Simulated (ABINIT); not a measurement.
# Zone-centre vibrations of KBr

KBr in the cubic space group Fm3̄m, with a = 6.370 Å. Zone-centre modes computed with LDA in ABINIT (a plane-wave cutoff of 871 eV and 4 × 4 × 4 k-points), at the computed lattice constants. Each line is drawn with a width of 4 cm⁻¹, chosen for the plot; the lines are those of transverse modes, and the longitudinal ones of polar modes lie higher.

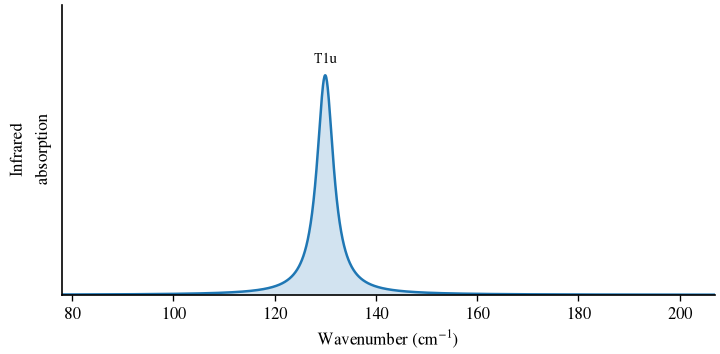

With two atoms in the primitive cell there are 3 optical modes. The two transverse ones lie at 130.0 cm⁻¹; the longitudinal one is lifted by its electric field. The vibrations raise the dielectric constant from 2.76 (electrons alone) to 4.84. By the Lyddane–Sachs–Teller relation the longitudinal partner of the single infrared mode then lies at 172 cm⁻¹.

Wall times in the study that this comes from, which may hold more runs than are used here (ABINIT, LDA, KBr, 2 atoms, k-mesh 4×4×4, cutoff 32 Ha), on shared hosts:

| run | hardware | wall time |
| --- | --- | --- |
| single point | 4 MPI ranks of Arm Neoverse V1 | 6.2 s |
| zone-centre linear response | 4 MPI ranks of Arm Neoverse V1 | 3.2 min |
| zone-centre analysis | 1 thread of Arm Neoverse V1 | 0.49 s |

Each time is that of one step. Some steps read the files of earlier runs, which need not all be listed here.
